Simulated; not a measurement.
# Preparing CaWO4 (I4_1/a) as a host crystal, part 3 of 3

Aim: the runs on the perfect crystal CaWO4 (I4_1/a) that a defect calculation needs first.

Plane-wave PAW DFT, LDA; relaxation of the host's cell and atoms (the session's first sound run).

So far: The starting structure; Host cell relaxation; Primitive cell on a dense mesh; Self-consistent run; Defect free supercell relaxed from its symmetric sites.

**6. Defect free supercell relaxed from displaced atoms**

This step: plane-wave PAW DFT, LDA; relaxation of the defect-free supercell from random displacements, a test of the host's stability.

Input file pristine.rattled/input.yaml:

```yaml
crystal:
  lattice:
    - [5.1523006809, 5.1523006809, 0.0]
    - [-5.1523006809, 5.1523006809, 0.0]
    - [0.0, 0.0, 11.0141226439]
  atoms:
    - { symbol: Ca, position: [0.25, 0.25, 0.75] }
    - { symbol: Ca, position: [0.25, 0.75, 0.25] }
    - { symbol: Ca, position: [0.75, 0.25, 0.25] }
    - { symbol: Ca, position: [0.75, 0.75, 0.75] }
    - { symbol: Ca, position: [0.0, 0.0, 0.5] }
    - { symbol: Ca, position: [0.0, 0.5, 0.0] }
    - { symbol: Ca, position: [0.5, 0.0, 0.0] }
    - { symbol: Ca, position: [0.5, 0.5, 0.5] }
    - { symbol: W, position: [0.25, 0.25, 0.25] }
    - { symbol: W, position: [0.25, 0.75, 0.75] }
    - { symbol: W, position: [0.75, 0.25, 0.75] }
    - { symbol: W, position: [0.75, 0.75, 0.25] }
    - { symbol: W, position: [0.0, 0.0, 0.0] }
    - { symbol: W, position: [0.0, 0.5, 0.5] }
    - { symbol: W, position: [0.5, 0.0, 0.5] }
    - { symbol: W, position: [0.5, 0.5, 0.0] }
    - { symbol: O, position: [0.03945702, 0.2014025543, 0.9113763732] }
    - { symbol: O, position: [0.03945702, 0.7014025543, 0.4113763732] }
    - { symbol: O, position: [0.53945702, 0.2014025543, 0.4113763732] }
    - { symbol: O, position: [0.53945702, 0.7014025543, 0.9113763732] }
    - { symbol: O, position: [0.46054298, 0.2985974457, 0.9113763732] }
    - { symbol: O, position: [0.46054298, 0.7985974457, 0.4113763732] }
    - { symbol: O, position: [0.96054298, 0.2985974457, 0.4113763732] }
    - { symbol: O, position: [0.96054298, 0.7985974457, 0.9113763732] }
    - { symbol: O, position: [0.21054298, 0.0485974457, 0.3386236268] }
    - { symbol: O, position: [0.21054298, 0.5485974457, 0.8386236268] }
    - { symbol: O, position: [0.71054298, 0.0485974457, 0.8386236268] }
    - { symbol: O, position: [0.71054298, 0.5485974457, 0.3386236268] }
    - { symbol: O, position: [0.28945702, 0.4514025543, 0.3386236268] }
    - { symbol: O, position: [0.28945702, 0.9514025543, 0.8386236268] }
    - { symbol: O, position: [0.78945702, 0.4514025543, 0.8386236268] }
    - { symbol: O, position: [0.78945702, 0.9514025543, 0.3386236268] }
    - { symbol: O, position: [0.0485974457, 0.28945702, 0.1613763732] }
    - { symbol: O, position: [0.0485974457, 0.78945702, 0.6613763732] }
    - { symbol: O, position: [0.5485974457, 0.28945702, 0.6613763732] }
    - { symbol: O, position: [0.5485974457, 0.78945702, 0.1613763732] }
    - { symbol: O, position: [0.4514025543, 0.21054298, 0.1613763732] }
    - { symbol: O, position: [0.4514025543, 0.71054298, 0.6613763732] }
    - { symbol: O, position: [0.9514025543, 0.21054298, 0.6613763732] }
    - { symbol: O, position: [0.9514025543, 0.71054298, 0.1613763732] }
    - { symbol: O, position: [0.2014025543, 0.46054298, 0.5886236268] }
    - { symbol: O, position: [0.2014025543, 0.96054298, 0.0886236268] }
    - { symbol: O, position: [0.7014025543, 0.46054298, 0.0886236268] }
    - { symbol: O, position: [0.7014025543, 0.96054298, 0.5886236268] }
    - { symbol: O, position: [0.2985974457, 0.03945702, 0.5886236268] }
    - { symbol: O, position: [0.2985974457, 0.53945702, 0.0886236268] }
    - { symbol: O, position: [0.7985974457, 0.03945702, 0.0886236268] }
    - { symbol: O, position: [0.7985974457, 0.53945702, 0.5886236268] }
basis:
  ecutwfc: 420
  xc_grid: 2
hamiltonian:
  xc: lda
kpoints:
  mp_grid: { grid: [1, 1, 1] }
scf:
  occupations: { method: fermi_dirac, width: 0.01 }
  max_iter: 80
output:
  forces: true
relax:
  f_tol: 0.01
  max_steps: 120
  random_displacement: { amplitude: 0.08, seed: 57 }
checkpoint:
  write: "../pristine.rattled.run"
  compress: false
  write_wavefunctions: false
  write_every: 100000
```

The run is started by

```bash
dft run input.yaml --threads 4 --pin off --max-ram 7536MiB --backend cpu --events-out ev --progress --plain --runs-dir out
```

Numbers of over 12 decimals in the logs are rounded to 6 here.

What it wrote:

```text
[...]
Crystal: 48 atoms, lattice volume = 584.766 Å³
Basis set: ecut = 420 eV, 11429 PW (Γ), exchange–correlation on 100×100×150 points (8 copies of the dense FFT grid, shifted against one another)
Bands: 240, of which v1, the nominal top of the filled ones, is band 192 counted from 1 (191 counted from 0)
Symmetry: 1 space group operations
k-points: 1
[...]
SCF iter   1: F=—  HF=-113033.527963 eV  |F-HF|=—  |Δ(HF+E_count)|=         —  Δρ=1.77e-2  dr2=1.68e0  ethr=1.77e-3  ⟨swp⟩=6.0  Hψ=1011  notcnv=0  defer=16
[...]
SCF iter   8: F=-113033.132369 eV  HF=-113033.132369 eV  |F-HF|=3.49e-7  |Δ(HF+E_count)|=   5.58e-7  Δρ=1.48e-5  dr2=1.40e-6  ethr=6.51e-10  ⟨swp⟩=2.0  Hψ=731  notcnv=0
SCF 1 converged in 8 iterations: F = -113033.132369 eV  dr2 = 1.40e-6
[...]
relax step   1: F+E_penalty+E_count = -113033.13236914 eV  Δ(F+E_penalty+E_count) = +0.000e0 eV  max|allowed force component| = 7.387e0 eV/Å  Δτ_max = 0.0000 Å  (8 SCF iters, dr2 threshold 2.50e-6 eV, accepted)
[...]
relax step   2: F+E_penalty+E_count = -113035.76192639 eV  Δ(F+E_penalty+E_count) = -2.630e0 eV  max|allowed force component| = 1.516e0 eV/Å  Δτ_max = 0.1708 Å  (7 SCF iters, dr2 threshold 1.00e-4 eV, accepted)
relax step   3: F+E_penalty+E_count = -113036.36065294 eV  Δ(F+E_penalty+E_count) = -5.987e-1 eV  max|allowed force component| = 5.771e-2 eV/Å  Δτ_max = 0.1832 Å  (7 SCF iters, dr2 threshold 1.00e-4 eV, accepted)
relax step   4: F+E_penalty+E_count = -113036.36065703 eV  Δ(F+E_penalty+E_count) = -4.089e-6 eV  max|allowed force component| = 5.767e-2 eV/Å  Δτ_max = 0.0000 Å  (4 SCF iters, accepted)
relax step   5: F+E_penalty+E_count = -113036.36662587 eV  Δ(F+E_penalty+E_count) = -5.969e-3 eV  max|allowed force component| = 5.572e-3 eV/Å  Δτ_max = 0.0191 Å  (7 SCF iters, dr2 threshold 2.08e-7 eV, accepted)
[...]
SCF iter   2: F=-113036.366626 eV  HF=-113036.366626 eV  |F-HF|=1.15e-9  |Δ(HF+E_count)|=   3.86e-9  Δρ=2.08e-6  dr2=3.26e-8  ethr=1.90e-11  ⟨swp⟩=3.0  Hψ=532  notcnv=0
SCF 6 converged in 2 iterations: F = -113036.366626 eV  dr2 = 3.26e-8
relax step   6: F+E_penalty+E_count = -113036.36662588 eV  Δ(F+E_penalty+E_count) = -7.785e-9 eV  max|allowed force component| = 5.567e-3 eV/Å  Δτ_max = 0.0000 Å  (2 SCF iters, accepted)
SCF converged after 2 iterations
Free energy (F): -113036.366626 eV
[...]
Internal energy: -113036.366626 eV  (E = F + TS)
E sigma→0 (E₀):  -113036.366626 eV
Fermi energy:    9.897860 eV
[...]
--- Forces (eV/Å), atoms counted from 1 ---
  atom   1  Ca    -0.00186445    -0.00039687    -0.00001072
  atom   2  Ca    -0.00008489    -0.00121169    -0.00159870
  atom   3  Ca    -0.00043452    -0.00076872     0.00074934
  atom   4  Ca     0.00078198     0.00001253     0.00014904
  atom   5  Ca    -0.00175105     0.00038388    -0.00211356
  atom   6  Ca    -0.00096760     0.00132422    -0.00154119
  atom   7  Ca    -0.00215592     0.00131728    -0.00100878
  atom   8  Ca     0.00123467     0.00160917    -0.00181061
  atom   9  W     -0.00049872    -0.00120741    -0.00274349
  atom  10  W     -0.00089776     0.00109112     0.00496315
  atom  11  W      0.00042623     0.00127920     0.00362975
  atom  12  W      0.00089191    -0.00000767    -0.00447684
  atom  13  W     -0.00140330    -0.00069898    -0.00035432
  atom  14  W     -0.00126222     0.00190859     0.00221077
  atom  15  W      0.00063677     0.00161862    -0.00079410
  atom  16  W      0.00194928    -0.00002238     0.00044781
  atom  17  O     -0.00000931    -0.00556721     0.00003908
  atom  18  O      0.00371442    -0.00248068     0.00103997
  atom  19  O      0.00174955    -0.00188754    -0.00034102
  atom  20  O     -0.00026908    -0.00128385    -0.00098085
  atom  21  O     -0.00138914     0.00293885     0.00186499
  atom  22  O      0.00036736     0.00199316    -0.00347269
  atom  23  O      0.00086251    -0.00041129    -0.00070317
  atom  24  O     -0.00268432     0.00313441     0.00072031
  atom  25  O     -0.00035460     0.00225735     0.00162263
  atom  26  O     -0.00209004     0.00286317    -0.00053141
  atom  27  O     -0.00355646     0.00369765    -0.00442934
  atom  28  O      0.00182424     0.00038816     0.00259680
  atom  29  O     -0.00062930     0.00096754     0.00217994
  atom  30  O      0.00030044    -0.00166332     0.00082404
  atom  31  O      0.00148792    -0.00336928    -0.00190286
  atom  32  O      0.00216650    -0.00217853     0.00137143
  atom  33  O      0.00383682     0.00127467     0.00265811
  atom  34  O     -0.00085835    -0.00124919    -0.00035379
  atom  35  O      0.00079814     0.00204838     0.00147405
  atom  36  O      0.00400746     0.00053694    -0.00160059
  atom  37  O     -0.00223804     0.00067614     0.00117330
  atom  38  O     -0.00155687    -0.00168933    -0.00133901
  atom  39  O     -0.00040457    -0.00197881    -0.00254020
  atom  40  O     -0.00106253    -0.00197866    -0.00094350
  atom  41  O     -0.00263109    -0.00250926    -0.00263393
  atom  42  O     -0.00032568     0.00058608     0.00239979
  atom  43  O     -0.00107002    -0.00012834     0.00064338
  atom  44  O     -0.00188113    -0.00267748     0.00127939
  atom  45  O      0.00319102     0.00000414     0.00142756
  atom  46  O      0.00266488     0.00026457     0.00127118
  atom  47  O      0.00138326     0.00139525     0.00147242
  atom  48  O      0.00006500    -0.00022195     0.00000842
  max |Σ_I F_I| component: 1.74e-5 eV/Å
--- Relaxed structure (6 steps of the walk, 6 accepted, 0 SCFs on fresh bases) ---
  F+E_penalty+E_count = -113036.36662588 eV   max|allowed force component| = 5.567e-3 eV/Å
  atoms:
    - { symbol: Ca, position: [0.250825, 0.249580, 0.750939] }
    - { symbol: Ca, position: [0.250713, 0.749725, 0.250956] }
    - { symbol: Ca, position: [0.750692, 0.249753, 0.250912] }
    - { symbol: Ca, position: [0.750821, 0.749635, 0.750929] }
    - { symbol: Ca, position: [0.000783, -0.000291, 0.500974] }
    - { symbol: Ca, position: [0.000709, 0.499637, 0.000952] }
    - { symbol: Ca, position: [0.500744, -0.000458, 0.000948] }
    - { symbol: Ca, position: [0.500713, 0.499674, 0.500956] }
    - { symbol: W, position: [0.250665, 0.249729, 0.250919] }
    - { symbol: W, position: [0.250822, 0.749503, 0.750898] }
    - { symbol: W, position: [0.750775, 0.249543, 0.750949] }
    - { symbol: W, position: [0.750693, 0.749843, 0.251010] }
    - { symbol: W, position: [0.000703, -0.000413, 0.000851] }
    - { symbol: W, position: [0.000812, 0.499772, 0.500960] }
    - { symbol: W, position: [0.500810, -0.000208, 0.501001] }
    - { symbol: W, position: [0.500666, 0.499547, 0.000849] }
    - { symbol: O, position: [0.041864, 0.200538, 0.912299] }
    - { symbol: O, position: [0.041514, 0.700658, 0.412239] }
    - { symbol: O, position: [0.541530, 0.200618, 0.412234] }
    - { symbol: O, position: [0.541766, 0.700493, 0.912293] }
    - { symbol: O, position: [0.459896, 0.298599, 0.912188] }
    - { symbol: O, position: [0.459709, 0.798895, 0.412418] }
    - { symbol: O, position: [0.959790, 0.298924, 0.412311] }
    - { symbol: O, position: [0.959928, 0.798621, 0.912207] }
    - { symbol: O, position: [0.209609, 0.048802, 0.339488] }
    - { symbol: O, position: [0.209997, 0.548643, 0.839622] }
    - { symbol: O, position: [0.710058, 0.048673, 0.839703] }
    - { symbol: O, position: [0.709627, 0.548903, 0.339567] }
    - { symbol: O, position: [0.291570, 0.450607, 0.339600] }
    - { symbol: O, position: [0.291750, 0.950412, 0.839512] }
    - { symbol: O, position: [0.791668, 0.450455, 0.839582] }
    - { symbol: O, position: [0.791580, 0.950751, 0.339673] }
    - { symbol: O, position: [0.049780, 0.290715, 0.162271] }
    - { symbol: O, position: [0.049977, 0.790471, 0.662205] }
    - { symbol: O, position: [0.549931, 0.290396, 0.662212] }
    - { symbol: O, position: [0.549767, 0.790835, 0.162421] }
    - { symbol: O, position: [0.451500, 0.208750, 0.162216] }
    - { symbol: O, position: [0.451794, 0.708746, 0.662295] }
    - { symbol: O, position: [0.951737, 0.208773, 0.662354] }
    - { symbol: O, position: [0.951516, 0.708825, 0.162304] }
    - { symbol: O, position: [0.201712, 0.458862, 0.589648] }
    - { symbol: O, position: [0.201552, 0.958663, 0.089509] }
    - { symbol: O, position: [0.701502, 0.458731, 0.089552] }
    - { symbol: O, position: [0.701747, 0.958873, 0.589647] }
    - { symbol: O, position: [0.299824, 0.040709, 0.589549] }
    - { symbol: O, position: [0.299853, 0.540638, 0.089544] }
    - { symbol: O, position: [0.799873, 0.040577, 0.089560] }
    - { symbol: O, position: [0.799896, 0.540588, 0.589593] }
```

Elapsed: 7 s, on 4 threads of Intel Xeon 6975P-C (Granite Rapids), shared host; peak memory 0.87 GiB.

Relaxation path:

```tsv
step	energy less that of the first step (eV)	largest force component (eV/Å)
1	0.0000	7.3872
2	-2.6296	1.5165
3	-3.2283	0.0577
4	-3.2283	0.0577
5	-3.2343	0.0056
6	-3.2343	0.0056
```

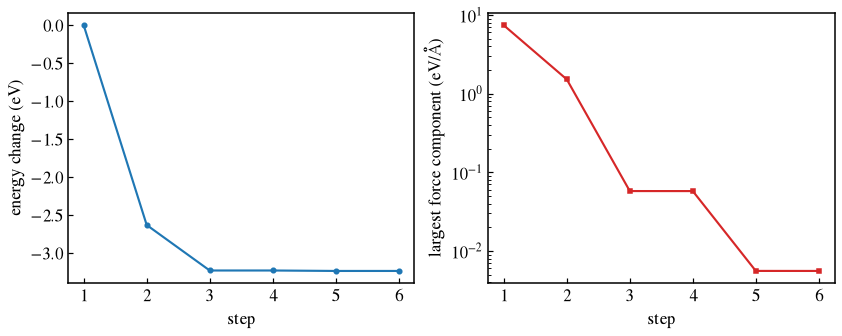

Energy and largest force along the relaxation.

The atoms that moved most (Å, from the sites as typed, ahead of the random displacement, the mean shift of all atoms taken out):

```tsv
atom	dx	dy	dz	length
O28	-0.012	-0.005	0.000	0.013
O36	-0.007	0.011	0.001	0.013
O25	-0.011	-0.006	-0.001	0.013
O17	0.011	0.006	0.000	0.013
O22	-0.011	-0.005	0.001	0.012
O30	0.011	0.005	-0.001	0.012
O20	0.011	0.005	0.000	0.012
O42	0.005	-0.011	-0.001	0.012
```

The relaxation ends 67 meV an atom lower than the displaced start, with a largest force component of 0.0056 eV/Å.

**7. Results**

```json
{
  "primitive cell vectors, lengths": "6.603, 6.603, 6.603 Å",
  "supercell relaxed in its symmetry less the displaced and relaxed one": "0.000 eV",
  "energy an atom at the zone centre alone less that on the dense mesh": "0.018 eV"
}
```

**Reading.** Step 2: From the first step to the last the energy fell by 0.213 eV, across changes of basis, and the largest move was 0.045 Å (O6 and 7 other atoms alike). Step 5: First to last step the energy falls by 0.006 eV; the largest move, 0.011 Å, is that of O44 and 31 other atoms alike. Step 6: The energy fell by 3.234 eV from the randomly displaced start; against the sites as typed, O28 ends farthest off, by 0.01 Å, once the mean shift is taken out. The displaced cell ends within 0.01 eV of the symmetric one relaxed in its symmetry, so no lower structure shows in this supercell. All at zero temperature.

[Logs are printed without paths, hosts, clocks, repeated set-up lines and the standing remarks that a program may print on its own settings, such as how far it seeks lower states.]

[Hosts, paths, dates, database ids (printed as entryN), source tags and the programs' standing remarks are cut or masked in the printed files.]

[Runs of the host that timed out are not shown.]

[For some hosts the program warned that the k-mesh of the response run may be too coarse for force constants and the static dielectric constant; such warnings are not always shown.]
